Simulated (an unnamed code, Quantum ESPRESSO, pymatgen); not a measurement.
# Which functional reproduces the cell of LiNbO3?, part 2 of 2

A determination of LiNbO3 (doi:10.1107/S0108768193012820, 1994; from the Crystallography Open Database) has the symmetry R3c by its coordinates and, in the standard setting, a = 5.1513 Å, c = 13.8654 Å, at 300 K. Of 4 other database entries left by a screen for date, conditions and known doubts (one for each paper, copies merged, outliers from papers on other subjects dropped), 4 agree within 0.3 % on the edges; their volumes differ by -0.6 to 0.0 %. The database also has entries of this formula in R-3c and R-3, which weren't examined. The runs start from another database entry of the same phase, not among these (a = 5.1516 Å, c = 13.8690 Å). The calculations give a static lattice, without the thermal and zero-point expansion that the measured cell holds, so a cell somewhat smaller than measured can be the better one. How near does each level of theory come, and at what cost?

Plane-wave DFT relaxations.

So far, conv a (Å): step 2 (PBE, the base run) 5.19; step 3 (LDA) 5.07; step 4 (PBEsol) 5.13.

### 5. r2SCAN

Level of this step: DFT, r2SCAN, plane waves, PAW files of the set soft_1, scalar-relativistic, no spin, cell and ions relaxed at zero pressure, no thermal or zero-point expansion; PAW set soft_1 (unnamed code).

The meta-GGA r2SCAN adds the kinetic-energy density and is more flexible than a GGA; it wants a higher cutoff. The cutoff is 500 eV.

input.yaml reads:

```yaml
crystal:
  lattice:
    - [2.5758, 1.4871388234, 4.623]
    - [-2.5758, 1.4871388234, 4.623]
    - [0.0, -2.9742776468, 4.623]
  atoms:
    - { symbol: Li, position: [0.2815, 0.2815, 0.2815] }
    - { symbol: Li, position: [0.7815, 0.7815, 0.7815] }
    - { symbol: Nb, position: [5.5e-05, 5.5e-05, 5.5e-05] }
    - { symbol: Nb, position: [0.500055, 0.500055, 0.500055] }
    - { symbol: O, position: [0.11231, 0.35836, 0.71959] }
    - { symbol: O, position: [0.71959, 0.11231, 0.35836] }
    - { symbol: O, position: [0.35836, 0.71959, 0.11231] }
    - { symbol: O, position: [0.21959, 0.85836, 0.61231] }
    - { symbol: O, position: [0.85836, 0.61231, 0.21959] }
    - { symbol: O, position: [0.61231, 0.21959, 0.85836] }
kpoints:
  mp_grid: { grid: [6, 6, 6] }
scf:
  occupations: { method: fermi_dirac, width: 0.05 }
hamiltonian:
  xc: r2scan
  pseudopotentials: { kind: paw, paw: { folder: soft_1 } }
relax:
  f_tol: 0.01
  max_steps: 60
  cell: { stress_tol: 0.02 }
output:
  forces: true
  stress: true
```

Launch:

```console
dft run input.yaml --threads 8 --pin off --max-ram 16384MiB --backend cpu --events-out ev --progress --plain --runs-dir out
```

Numbers of over 12 decimals in the logs are rounded to 6 here.

Output:

```text
[...]
Crystal: 10 atoms, lattice volume = 106.252 Å³
Basis set: ecut = 500 eV, 2681 PW (Γ), exchange–correlation on 180×180×180 points (64 copies of the dense FFT grid, shifted against one another)
Bands: 44, of which v1, the nominal top of the filled ones, is band 34 counted from 1 (33 counted from 0)
Symmetry: 6 space group operations
[...]
- { symbol: Nb, position: [0.000219878, 0.000219878, 0.000219878] }
    - { symbol: Nb, position: [0.500220, 0.500220, 0.500220] }
    - { symbol: O, position: [0.107776, 0.362056, 0.719582] }
    - { symbol: O, position: [0.719582, 0.107776, 0.362056] }
    - { symbol: O, position: [0.362056, 0.719582, 0.107776] }
    - { symbol: O, position: [0.219582, 0.862056, 0.607776] }
    - { symbol: O, position: [0.862056, 0.607776, 0.219582] }
    - { symbol: O, position: [0.607776, 0.219582, 0.862056] }
[key lines of the parts left out:]
SCF converged after 5 iterations
Free energy (F): -12961.453428 eV
Fermi energy:    8.897445 eV
P = ⅓ Tr σ = 0.0002 GPa (0.002 kbar)
```

The job ended after 21 s (8 threads of Arm Neoverse V2, shared host; peak memory 0.87 GiB).

The PAW files were generated with PBE; the program regenerates their frozen core for this functional.

Conventional cell: a = 5.1369 Å (-0.28 %), c = 13.8869 Å (+0.16 %); volume 10.578 Å³ an atom.

r2SCAN: volume error -0.4 %, against +2.6 % for PBE; the edges move by 1.02 % at most.

### 6. LDA (QE, GBRV)

LDA is run once more in Quantum ESPRESSO, as an independent check.

pw.in reads:

```
&control
  calculation = 'vc-relax'
  pseudo_dir = './'
  outdir = './tmp'
  disk_io = 'none'
  tstress = .true.
  tprnfor = .true.
  forc_conv_thr = 3.89e-04
  etot_conv_thr = 1.0e-4
  nstep = 60
/
&system
  ibrav = 0
  nat = 10
  ntyp = 3
  ecutwfc = 40
  ecutrho = 240
  occupations = 'smearing'
  smearing = 'fd'
  degauss = 0.00367
/
&electrons
  conv_thr = 5.0e-08
  mixing_beta = 0.4
  electron_maxstep = 120
/
&ions
/
&cell
  press_conv_thr = 0.15
/
ATOMIC_SPECIES
  Li 6.940 li_lda_v1.4.uspp.F.UPF
  Nb 92.906 nb_lda_v1.uspp.F.UPF
  O 15.999 o_lda_v1.2.uspp.F.UPF
CELL_PARAMETERS angstrom
  2.57580000 1.48713882 4.62300000
  -2.57580000 1.48713882 4.62300000
  0.00000000 -2.97427765 4.62300000
ATOMIC_POSITIONS crystal
  Li 0.28150000 0.28150000 0.28150000
  Li 0.78150000 0.78150000 0.78150000
  Nb 0.00005500 0.00005500 0.00005500
  Nb 0.50005500 0.50005500 0.50005500
  O 0.11231000 0.35836000 0.71959000
  O 0.71959000 0.11231000 0.35836000
  O 0.35836000 0.71959000 0.11231000
  O 0.21959000 0.85836000 0.61231000
  O 0.85836000 0.61231000 0.21959000
  O 0.61231000 0.21959000 0.85836000
K_POINTS automatic
  6 6 6 0 0 0
```

Launch:

```console
OMP_NUM_THREADS=1 mpirun -n 8 pw.x -nk 8 -in pw.in > pw.x.log
```

Output:

```text
Program PWSCF v.7.5 starts

     This program is part of the open-source Quantum ESPRESSO suite
     for quantum simulation of materials; please cite
         "P. Giannozzi et al., J. Phys.:Condens. Matter 21 395502 (2009);
         "P. Giannozzi et al., J. Phys.:Condens. Matter 29 465901 (2017);
         "P. Giannozzi et al., J. Chem. Phys. 152 154105 (2020);
          URL
     in publications or presentations arising from this work. More details at

[...]
-0.00000000   0.00000033   0.00000000           -0.00        0.05        0.00
   0.00000000   0.00000000  -0.00000071            0.00        0.00       -0.10

     Message from routine punch:
     Nothing written, as per user request (disk_io='none')

     [... timings left out ...]
=------------------------------------------------------------------------------=
   JOB DONE.
=------------------------------------------------------------------------------=
[key lines of the parts left out:]
!    total energy              =    -459.57274009 Ry
the Fermi energy is     9.3019 ev
convergence has been achieved in  13 iterations
```

Conventional cell: a = 5.0707 Å (-1.56 %), c = 13.6929 Å (-1.24 %); volume 10.163 Å³ an atom.

LDA (QE, GBRV): volume error -4.3 %, against -4.5 % for LDA; the edges move by 0.08 % at most.

### 7. PBE-D3(BJ)

A dispersion term is added to PBE, to see how much it pulls the cell in.

input.yaml: that of step 5 with these lines changed.

```diff
@@ -21,4 +21,5 @@
 hamiltonian:
-  xc: r2scan
+  xc: pbe
   pseudopotentials: { kind: paw, paw: { folder: soft_1 } }
+  dispersion: d3bj
 relax:
```

Launch:

```console
dft run input.yaml --threads 8 --pin off --max-ram 16384MiB --backend cpu --events-out ev --progress --plain --runs-dir out
```

Output:

```text
[...]
Crystal: 10 atoms, lattice volume = 106.252 Å³
Basis set: ecut = 420 eV, 2091 PW (Γ), exchange–correlation on 80×80×80 points (8 copies of the dense FFT grid, shifted against one another)
Bands: 44, of which v1, the nominal top of the filled ones, is band 34 counted from 1 (33 counted from 0)
Symmetry: 6 space group operations
[...]
- { symbol: Nb, position: [0.000175141, 0.000175141, 0.000175141] }
    - { symbol: Nb, position: [0.500175, 0.500175, 0.500175] }
    - { symbol: O, position: [0.105502, 0.364888, 0.719520] }
    - { symbol: O, position: [0.719520, 0.105502, 0.364888] }
    - { symbol: O, position: [0.364888, 0.719520, 0.105502] }
    - { symbol: O, position: [0.219520, 0.864888, 0.605502] }
    - { symbol: O, position: [0.864888, 0.605502, 0.219520] }
    - { symbol: O, position: [0.605502, 0.219520, 0.864888] }
[key lines of the parts left out:]
SCF converged after 4 iterations
Free energy (F): -12931.834154 eV
Fermi energy:    9.089592 eV
P = ⅓ Tr σ = -0.0014 GPa (-0.014 kbar)
```

It took 16 s on 8 threads; peak memory 0.54 GiB.

Conventional cell: a = 5.1307 Å (-0.40 %), c = 13.8900 Å (+0.18 %); volume 10.555 Å³ an atom.

PBE-D3(BJ): volume error -0.6 %, against +2.6 % for PBE; the edges move by 1.14 % at most.

### 8. PBE-D4

Semilocal functionals miss long-range dispersion, so an attractive term is added, which should shrink the cell. D4 scales its coefficients with the atomic charges, which D3 doesn't.

input.yaml: that of step 7 with these lines changed.

```diff
@@ -23,3 +23,3 @@
   pseudopotentials: { kind: paw, paw: { folder: soft_1 } }
-  dispersion: d3bj
+  dispersion: d4
 relax:
```

Output:

```text
[...]
Crystal: 10 atoms, lattice volume = 106.252 Å³
Basis set: ecut = 420 eV, 2091 PW (Γ), exchange–correlation on 80×80×80 points (8 copies of the dense FFT grid, shifted against one another)
Bands: 44, of which v1, the nominal top of the filled ones, is band 34 counted from 1 (33 counted from 0)
Symmetry: 6 space group operations
[...]
- { symbol: Nb, position: [0.000311933, 0.000311933, 0.000311933] }
    - { symbol: Nb, position: [0.500312, 0.500312, 0.500312] }
    - { symbol: O, position: [0.106827, 0.363176, 0.720461] }
    - { symbol: O, position: [0.720461, 0.106827, 0.363176] }
    - { symbol: O, position: [0.363176, 0.720461, 0.106827] }
    - { symbol: O, position: [0.220461, 0.863176, 0.606827] }
    - { symbol: O, position: [0.863176, 0.606827, 0.220461] }
    - { symbol: O, position: [0.606827, 0.220461, 0.863176] }
[key lines of the parts left out:]
SCF converged after 5 iterations
Free energy (F): -12931.152460 eV
Fermi energy:    8.987521 eV
P = ⅓ Tr σ = 0.0010 GPa (0.010 kbar)
```

It took 13 s on 8 threads; peak memory 0.54 GiB; 93 s of CPU time.

Conventional cell: a = 5.1455 Å (-0.11 %), c = 13.9208 Å (+0.40 %); volume 10.639 Å³ an atom.

PBE-D4: volume error +0.2 %, against +2.6 % for PBE; the edges move by 0.85 % at most.

### 9. r2SCAN+rVV10

A dispersion term is added to r2SCAN, to see how much it pulls the cell in. rVV10 is a nonlocal functional of the density, not a sum over atom pairs. The cutoff is 500 eV.

input.yaml: that of step 8 with these lines changed.

```diff
@@ -21,5 +21,5 @@
 hamiltonian:
-  xc: pbe
+  xc: r2scan
   pseudopotentials: { kind: paw, paw: { folder: soft_1 } }
-  dispersion: d4
+  dispersion: rvv10
 relax:
```

Output:

```text
[...]
Crystal: 10 atoms, lattice volume = 106.252 Å³
Basis set: ecut = 500 eV, 2681 PW (Γ), exchange–correlation on 180×180×180 points (64 copies of the dense FFT grid, shifted against one another)
Bands: 44, of which v1, the nominal top of the filled ones, is band 34 counted from 1 (33 counted from 0)
Symmetry: 6 space group operations
[...]
- { symbol: Nb, position: [0.500058, 0.500058, 0.500058] }
    - { symbol: O, position: [0.105786, 0.364891, 0.718798] }
    - { symbol: O, position: [0.718798, 0.105786, 0.364891] }
    - { symbol: O, position: [0.364891, 0.718798, 0.105786] }
    - { symbol: O, position: [0.218798, 0.864891, 0.605786] }
    - { symbol: O, position: [0.864891, 0.605786, 0.218798] }
    - { symbol: O, position: [0.605786, 0.218798, 0.864891] }
[key lines of the parts left out:]
SCF converged after 6 iterations
Free energy (F): -12956.688894 eV
Fermi energy:    9.032451 eV
P = ⅓ Tr σ = 0.0059 GPa (0.059 kbar)
```

The job ended after 31 s (8 threads; peak memory 0.9 GiB).

Conventional cell: a = 5.1155 Å (-0.70 %), c = 13.8409 Å (-0.18 %); volume 10.455 Å³ an atom.

r2SCAN+rVV10: volume error -1.6 %, against -0.4 % for r2SCAN; the edges move by 0.42 % at most.

### 10. Side by side

| run | Δa (%) | Δc (%) | c/a | ΔV (%) | largest atom shift from the start (Å) | wall time |
| --- | --- | --- | --- | --- | --- | --- |
| PBE | +0.75 | +1.09 | 2.7007 | +2.6 | 0.009 | 17 s |
| LDA | -1.65 | -1.27 | 2.7019 | -4.5 | 0.038 | 15 s |
| PBEsol | -0.33 | -0.28 | 2.6931 | -0.9 | 0.012 | 13 s |
| r2SCAN | -0.28 | +0.16 | 2.7034 | -0.4 | 0.022 | 21 s |
| LDA (QE, GBRV) | -1.56 | -1.24 | 2.7004 | -4.3 | 0.038 | – |
| PBE-D3(BJ) | -0.40 | +0.18 | 2.7072 | -0.6 | 0.034 | 16 s |
| PBE-D4 | -0.11 | +0.40 | 2.7055 | +0.2 | 0.027 | 13 s |
| r2SCAN+rVV10 | -0.70 | -0.18 | 2.7057 | -1.6 | 0.034 | 31 s |

The measured c/a is 2.6916. Shifts are changes of fractional coordinates times the final cell. The unnamed code times are on 8 threads of Arm Neoverse V2, shared host.

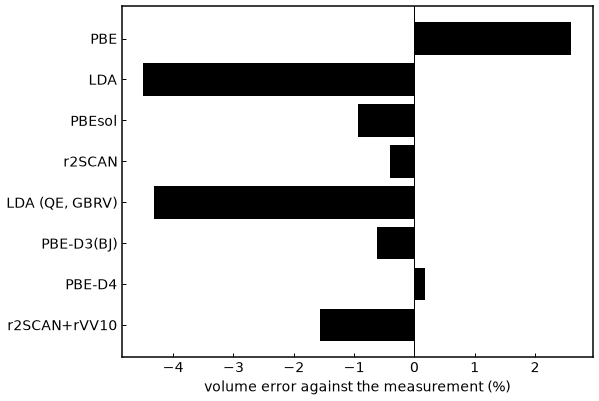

Volume error of each run; bars to the left are cells smaller than measured.

### 11. Results

```
measured volume                            : 10.621 Å³ an atom
range over the levels shown, base settings : -4.5 to +2.6 %
a, PBE-D4                                  : 5.1455 Å (measured 5.1513 Å)
c, PBE-D4                                  : 13.9208 Å (measured 13.8654 Å)
```

What this shows: Among the levels shown here at base settings, second runs of a level in another program or with other potentials apart, nearest the measured volume is PBE-D4 (+0.2 %) and furthest LDA (-4.5 %). Thermal and zero-point motion add to the measured volume, from a few tenths of a percent in stiff or open networks to a few percent in soft salts, soft metals and crystals of the lightest elements, and a static lattice lacks it, so the fair target lies somewhat below the measured value, by an amount that wasn't calculated. The other entries differ from the reference by up to 0.6 % in volume. The order among levels that lie close together is therefore not settled, and convergence was looked at for the base level at most. LDA and PBE bracket the measured volume, as they mostly do. Dispersion changes the volume by -3.2 points in PBE-D3(BJ), -2.4 points in PBE-D4 and -1.2 points in r2SCAN+rVV10. LDA (QE, GBRV) lands +0.2 points from the LDA run in the unnamed code; its own cutoff and mesh weren't tested. Entries of lower symmetry may be the phase that is stable on cooling, which a static calculation would prefer. Among the unnamed-code levels shown, wall times run from 13 s (PBE-D4) to 31 s (r2SCAN+rVV10); they depend on the number of relaxation steps and on a shared host as well as on the functional. The series held 16 more runs that this account leaves out, of which 6 used unsound settings on purpose. A further level at base settings is among them, so «nearest», «furthest» and the ranges hold for the levels shown alone.

[Logs are printed without paths, hosts, clocks, repeated set-up lines and the standing remarks that a program may print on its own settings, such as how far it seeks lower states.]

[Hosts, paths, dates, database ids (printed as entryN), source tags and the programs' standing remarks are cut or masked in the printed files.]

[Quantum ESPRESSO's closing line is left out.]
